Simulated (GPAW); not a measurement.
# Electron bands of RbBr

RbBr, cubic, space group Fm3̄m (No. 225), a = 6.854 Å. The plot shows bands computed with PBE in GPAW (a plane-wave cutoff of 450 eV). Dots are the computed points. Zero is the top of the valence band.

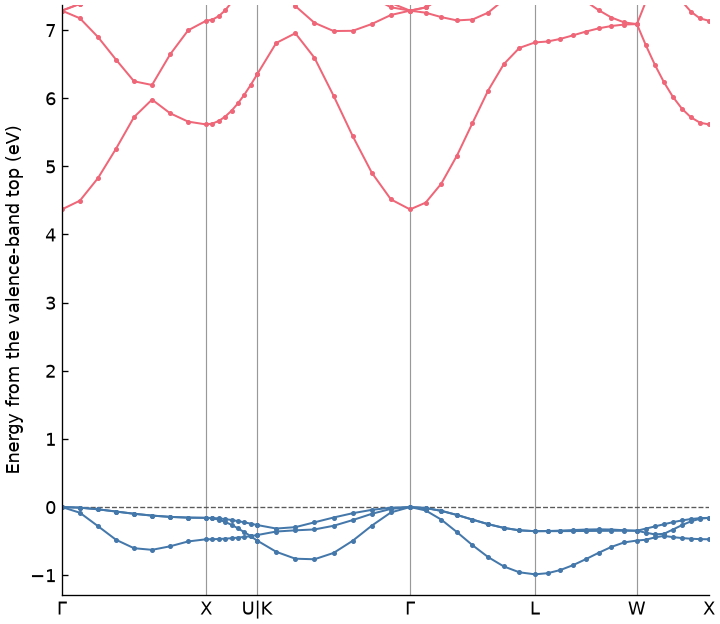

**Where on the path is the highest filled state?** At Γ.

**Where is the bottom of the conduction band?** At Γ.

**Is the gap on this path direct, and how large is it?** Direct, 4.37 eV.

PBE as a rule gives too small a gap, so the measured one is probably larger. Spin–orbit coupling isn't included.

Wall times in the study that this comes from, which may hold more runs than are used here (GPAW, PBE, RbBr, 2 atoms, cutoff 450 eV), all on 4 MPI ranks of Intel Xeon Platinum 8375C at 2.90GHz (Ice Lake), shared host:

| run | k-mesh | wall time |
| --- | --- | --- |
| SCF | 6×6×6 | 6 s |
| bands | – | 10 s |

Each time is that of one step. Some steps read the files of earlier runs, which need not all be listed here.
